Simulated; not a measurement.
# Field-gradient calculation, with input and output: Bi2S3 (part 1 of 2)

System: Bi2S3 (Pnma, 20 atoms in the cell).
Method: DFT, PBE, plane waves, PAW, no spin polarisation.

The structure derives from an entry of the Crystallography Open Database. Figures and captions count atoms from 1; the log counts them from 0 in places.

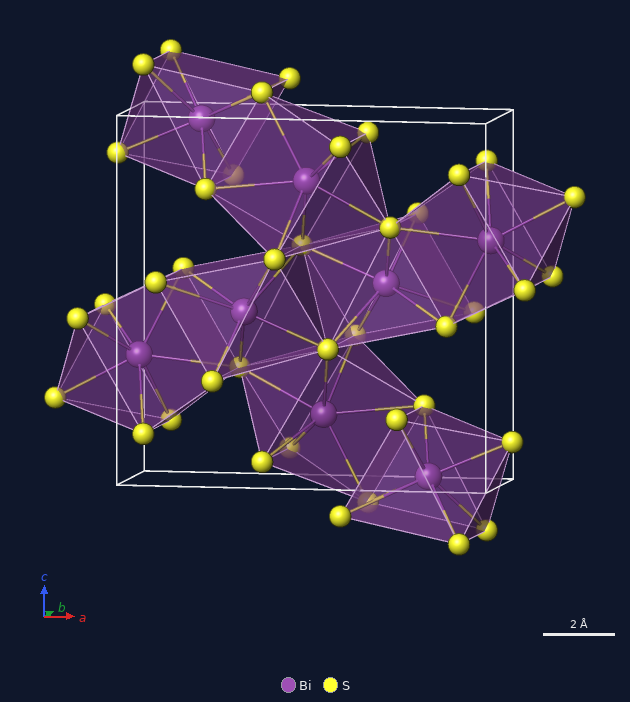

**Figure 1.** The input geometry (polyhedral view of the cell of the calculation, seen slightly off an axis; polyhedra are completed across the faces of the cell).

Input:
```yaml
crystal:
  lattice:
    - [10.659, 0.0, 0.0]
    - [0.0, 3.8525, 0.0]
    - [0.0, 0.0, 10.51]
  atoms:
    - { symbol: Bi, position: [0.9954, 0.25, 0.6746] }
    - { symbol: Bi, position: [0.5046, 0.75, 0.1746] }
    - { symbol: Bi, position: [0.4954, 0.25, 0.8254] }
    - { symbol: Bi, position: [0.0046, 0.75, 0.3254] }
    - { symbol: Bi, position: [0.3263, 0.25, 0.4674] }
    - { symbol: Bi, position: [0.1737, 0.75, 0.9674] }
    - { symbol: Bi, position: [0.8263, 0.25, 0.0326] }
    - { symbol: Bi, position: [0.6737, 0.75, 0.5326] }
    - { symbol: S, position: [0.0534, 0.25, 0.1301] }
    - { symbol: S, position: [0.4466, 0.75, 0.6301] }
    - { symbol: S, position: [0.5534, 0.25, 0.3699] }
    - { symbol: S, position: [0.9466, 0.75, 0.8699] }
    - { symbol: S, position: [0.3752, 0.25, 0.0613] }
    - { symbol: S, position: [0.1248, 0.75, 0.5613] }
    - { symbol: S, position: [0.8752, 0.25, 0.4387] }
    - { symbol: S, position: [0.6248, 0.75, 0.9387] }
    - { symbol: S, position: [0.2225, 0.25, 0.7966] }
    - { symbol: S, position: [0.2775, 0.75, 0.2966] }
    - { symbol: S, position: [0.7225, 0.25, 0.7034] }
    - { symbol: S, position: [0.7775, 0.75, 0.2034] }
kpoints:
  mp_grid: { grid: [3, 7, 3] }
scf:
  occupations: { method: fermi_dirac, width: 0.02 }
  eigensolver: { kind: davidson }
hamiltonian:
  xc: pbe
  pseudopotentials: { kind: paw }
output:
  forces: true
  stress: true
  populations: true
  efg:
    quadrupole_moments_barn: { Bi: -0.516, S: -0.0694 }
    contact_densities: true
```

Hardware: 2 threads of Arm Neoverse N1, 60 GiB of memory available, shared host.

Launched with:
```bash
dft run input.yaml --threads 2 --pin off --max-ram 5120MiB --backend cpu --events-out ev --progress --plain --runs-dir out
```

Log:
```
Bi: output.efg is read without spin–orbit coupling, which moves field gradients at and beside such atoms by some per cent and up to a factor of two; PAW files take it under magnetization.noncollinear and magnetization.spin_orbit
Engine: dft, aarch64-unknown-linux-gnu
Pseudopotentials: kind: paw
Pseudopotential: Bi, paw, valence charge 15, recommended cutoff 420 eV (normal), Bi.paw
Pseudopotential: S, paw, valence charge 6, recommended cutoff 420 eV (normal), S.paw
Functional definition: PBE
  parameter kappa = 0.804
  parameter beta = 0.06672455060314922
  exchange = pbe_x(kappa = kappa, mu = beta*pi^2/3)
  correlation = pbe_c(beta = beta)
Crystal: 20 atoms, lattice volume = 431.581 Å³
Basis set: ecut = 420 eV, 8465 PW (Γ), exchange–correlation on 144×54×144 points (8 copies of the dense FFT grid, shifted against one another)
Bands: 116, of which v1, the nominal top of the filled ones, is band 96 counted from 1 (95 counted from 0)
Symmetry: 8 space group operations
Space group: Pnma (ITA 62), of the structure as read, at distance tolerance 7.6e-5 Å
k-points: 16 of 63
Non-local potential: Bi, projectors of the file, l = 0: 2, l = 1: 2, l = 2: 2, l = 3: 2
Non-local potential: S, projectors of the file, l = 0: 2, l = 1: 2, l = 2: 2
PAW form: soft (Blöchl's): semilocal exchange-correlation on the pseudo side does not see the compensation charge
PAW one-centre angular grid: Bi, 590 points (default); XC on 64 Gauss nodes
PAW one-centre angular grid: S, 110 points (default); XC on 64 Gauss nodes
Initial density: superposition of atomic densities (neutral atoms: chi_scale 0, normalization atom), corrected by the library's trained network
Initial wavefunctions: pseudopotential atomic-orbital guess
Functional: x = pbe(κ = 0.804, μ = 0.2195149727645171), c = pbe(β = 0.06672455060314922)
SCF iter   1: F=—  HF=-110001.819782 eV  |F-HF|=—  |Δ(HF+E_count)|=         —  Δρ=1.84e-3  dr2=2.41e-2  ethr=1.77e-3  ⟨swp⟩=14.4  Hψ=8406  notcnv=1
preconditioner: auto → Resta (q_TF=auto, 2.384 Å⁻¹)  ε∞=3.4  [insulator: Δε(μ)=0.949 eV  Ē_g=16.154 eV  σ=0.020 eV  W_gap=1.00  n_scr=96 (ndim 8)  ℏωp=24.8 eV  f_vac=0.000  D(μ)=0.00/eV (n_scr^D=0)  ε∞_Penn≈3.4]
SCF iter   2: F=—  HF=-110001.831517 eV  |F-HF|=—  |Δ(HF+E_count)|=   1.17e-2  Δρ=9.60e-4  dr2=4.69e-3  ethr=1.25e-5  ⟨swp⟩=9.5  Hψ=6799  notcnv=0  defer=30
iter 3 solved again at ethr=1.12e-7 eV; its pass at ethr=2.44e-6 eV (dr2=2.14e-4 eV) is discarded
SCF iter   3: F=—  HF=-110001.833035 eV  |F-HF|=—  |Δ(HF+E_count)|=   1.52e-3  Δρ=2.07e-4  dr2=2.00e-4  ethr=1.12e-7  ⟨swp⟩=4.7  Hψ=8806  notcnv=0  defer=3
SCF iter   4: F=—  HF=-110001.833085 eV  |F-HF|=—  |Δ(HF+E_count)|=   4.96e-5  Δρ=6.59e-5  dr2=1.55e-5  ethr=1.04e-7  ⟨swp⟩=3.1  Hψ=3953  notcnv=0  defer=1
SCF iter   5: F=—  HF=-110001.833067 eV  |F-HF|=—  |Δ(HF+E_count)|=   1.83e-5  Δρ=1.54e-5  dr2=1.66e-6  ethr=8.06e-9  ⟨swp⟩=4.1  Hψ=5228  notcnv=0  defer=1
SCF iter   6: F=—  HF=-110001.833067 eV  |F-HF|=—  |Δ(HF+E_count)|=   1.52e-7  Δρ=4.70e-6  dr2=1.24e-7  ethr=8.67e-10  ⟨swp⟩=3.1  Hψ=4011  notcnv=0  defer=1
SCF iter   7: F=-110001.833067 eV  HF=-110001.833067 eV  |F-HF|=7.86e-10  |Δ(HF+E_count)|=   4.06e-8  Δρ=1.17e-6  dr2=8.28e-9  ethr=6.43e-11  ⟨swp⟩=4.1  Hψ=5082  notcnv=0  defer=1
SCF 1 converged in 7 iterations: F = -110001.833067 eV  dr2 = 8.28e-9
  Residual-converged pass: ⟨swp⟩=3.0  Hψ=4138  notcnv=0  max |occ|·‖R‖ = 6.1e-6 eV (tolerance 6.7e-6 eV)  dr2=9.10e-9  dr2_onsite=2.75e-10  max |Δocc| = 8.9e-16
  greatest PAW one-centre occupation: 0.990 electrons in one spin orbital (limit 2), on the Bi atom at site 6 (counted from 0), in its partial waves of l = 2
SCF converged after 7 iterations
Free energy (F): -110001.833067 eV
Harris-Foulkes:  -110001.833067 eV  (|F-HF|=7.86e-10)
Internal energy: -110001.833067 eV  (E = F + TS)
E sigma→0 (E₀):  -110001.833067 eV
Fermi energy:    10.677036 eV
--- Per-component energies (eV) ---
  E_band       = -508.932357
  E_kinetic    = 3724.844577
  E_local      = -12816.610476  (includes V_loc(G=0)·N_el)
  E_nonlocal   = 4849.000213
  E_hartree    = 4156.512151
  E_xc         = -2398.755499
  E_vxc        = -2232.336007  (∫ρ·V_xc dr)
  E_paw        = -92506.622307  (= ΣΔE_a)
  E_vpaw       = -2346.851192  (= ΣTr[D̂ρ^β])
  E_aug_tail   = -0.003432  (compensation charges beyond the density's cutoff)
  E_ewald      = -15010.198294
  E_smearing   = -0.000000  (= −TS)
  E_closure    = 0.000000  (closes the sum)
  Σ components = -110001.833067   (vs F -110001.833067, Δ=0.00e0)
--- Forces (eV/Å), atoms counted from 1 ---
  atom   1  Bi    -0.26420863    -0.00000000     0.16837756
  atom   2  Bi     0.26420863    -0.00000000     0.16837756
  atom   3  Bi    -0.26420863     0.00000000    -0.16837756
  atom   4  Bi     0.26420863     0.00000000    -0.16837756
  atom   5  Bi    -0.11576881     0.00000000     0.26749529
  atom   6  Bi     0.11576881     0.00000000     0.26749529
  atom   7  Bi    -0.11576881    -0.00000000    -0.26749529
  atom   8  Bi     0.11576881    -0.00000000    -0.26749529
  atom   9  S      0.08215401    -0.00000000     0.01653157
  atom  10  S     -0.08215401    -0.00000000     0.01653157
  atom  11  S      0.08215401     0.00000000    -0.01653157
  atom  12  S     -0.08215401     0.00000000    -0.01653157
  atom  13  S     -0.26219998    -0.00000000    -0.19511918
  atom  14  S      0.26219998     0.00000000    -0.19511918
  atom  15  S     -0.26219998    -0.00000000     0.19511918
  atom  16  S      0.26219998     0.00000000     0.19511918
  atom  17  S      0.11374137     0.00000000    -0.15937736
  atom  18  S     -0.11374137     0.00000000    -0.15937736
  atom  19  S      0.11374137    -0.00000000     0.15937736
  atom  20  S     -0.11374137    -0.00000000     0.15937736
  max |Σ_I F_I| component: 5.55e-17 eV/Å
--- Stress (GPa, compression-positive) ---
       11.731560      -0.000000       0.000000
       -0.000000      12.173331       0.000000
        0.000000       0.000000      11.821872
  P = ⅓ Tr σ = 11.9089 GPa (119.089 kbar)
--- PAW observables at the nuclei: V_zz in 10²¹ V/m², potentials from the cell's mean, atoms counted from 1 ---
  atom   1  Bi V_zz =    -1.314511   η = 0.8809   by run symmetry: allowed   C_q = +16.4009 MHz
            electrostatic potential = -17830.611507 V   contact ρ = 17906745.303036 e/Å³
  atom   2  Bi V_zz =    -1.314511   η = 0.8809   by run symmetry: allowed   C_q = +16.4009 MHz
            electrostatic potential = -17830.611507 V   contact ρ = 17906745.303036 e/Å³
  atom   3  Bi V_zz =    -1.314511   η = 0.8809   by run symmetry: allowed   C_q = +16.4009 MHz
            electrostatic potential = -17830.611507 V   contact ρ = 17906745.303036 e/Å³
  atom   4  Bi V_zz =    -1.314511   η = 0.8809   by run symmetry: allowed   C_q = +16.4009 MHz
            electrostatic potential = -17830.611507 V   contact ρ = 17906745.303036 e/Å³
  atom   5  Bi V_zz =   -12.076739   η = 0.1554   by run symmetry: allowed   C_q = +150.6793 MHz
            electrostatic potential = -17830.553853 V   contact ρ = 17906700.655477 e/Å³
  atom   6  Bi V_zz =   -12.076739   η = 0.1554   by run symmetry: allowed   C_q = +150.6793 MHz
            electrostatic potential = -17830.553853 V   contact ρ = 17906700.655477 e/Å³
  atom   7  Bi V_zz =   -12.076739   η = 0.1554   by run symmetry: allowed   C_q = +150.6793 MHz
            electrostatic potential = -17830.553853 V   contact ρ = 17906700.655477 e/Å³
  atom   8  Bi V_zz =   -12.076739   η = 0.1554   by run symmetry: allowed   C_q = +150.6793 MHz
            electrostatic potential = -17830.553853 V   contact ρ = 17906700.655477 e/Å³
  atom   9  S  V_zz =    -2.466934   η = 0.6222   by run symmetry: allowed   C_q = +4.1397 MHz
            electrostatic potential = -1638.607299 V   contact ρ = 19770.390623 e/Å³
  atom  10  S  V_zz =    -2.466934   η = 0.6222   by run symmetry: allowed   C_q = +4.1397 MHz
            electrostatic potential = -1638.607299 V   contact ρ = 19770.390623 e/Å³
  atom  11  S  V_zz =    -2.466934   η = 0.6222   by run symmetry: allowed   C_q = +4.1397 MHz
            electrostatic potential = -1638.607299 V   contact ρ = 19770.390623 e/Å³
  atom  12  S  V_zz =    -2.466934   η = 0.6222   by run symmetry: allowed   C_q = +4.1397 MHz
            electrostatic potential = -1638.607299 V   contact ρ = 19770.390623 e/Å³
  atom  13  S  V_zz =    -5.762619   η = 0.0003   by run symmetry: allowed   C_q = +9.6702 MHz
            electrostatic potential = -1638.771905 V   contact ρ = 19770.666156 e/Å³
  atom  14  S  V_zz =    -5.762619   η = 0.0003   by run symmetry: allowed   C_q = +9.6702 MHz
            electrostatic potential = -1638.771905 V   contact ρ = 19770.666156 e/Å³
  atom  15  S  V_zz =    -5.762619   η = 0.0003   by run symmetry: allowed   C_q = +9.6702 MHz
            electrostatic potential = -1638.771905 V   contact ρ = 19770.666156 e/Å³
  atom  16  S  V_zz =    -5.762619   η = 0.0003   by run symmetry: allowed   C_q = +9.6702 MHz
            electrostatic potential = -1638.771905 V   contact ρ = 19770.666156 e/Å³
  atom  17  S  V_zz =    +1.421443   η = 0.2412   by run symmetry: allowed   C_q = -2.3853 MHz
            electrostatic potential = -1638.694287 V   contact ρ = 19771.020358 e/Å³
  atom  18  S  V_zz =    +1.421443   η = 0.2412   by run symmetry: allowed   C_q = -2.3853 MHz
            electrostatic potential = -1638.694287 V   contact ρ = 19771.020358 e/Å³
  atom  19  S  V_zz =    +1.421443   η = 0.2412   by run symmetry: allowed   C_q = -2.3853 MHz
            electrostatic potential = -1638.694287 V   contact ρ = 19771.020358 e/Å³
  atom  20  S  V_zz =    +1.421443   η = 0.2412   by run symmetry: allowed   C_q = -2.3853 MHz
            electrostatic potential = -1638.694287 V   contact ρ = 19771.020358 e/Å³
```

Run time: the run behind this (20 atoms in its input) needed 90 s of wall time on 2 threads of Arm Neoverse N1. The machine was shared, and the program was a development build.
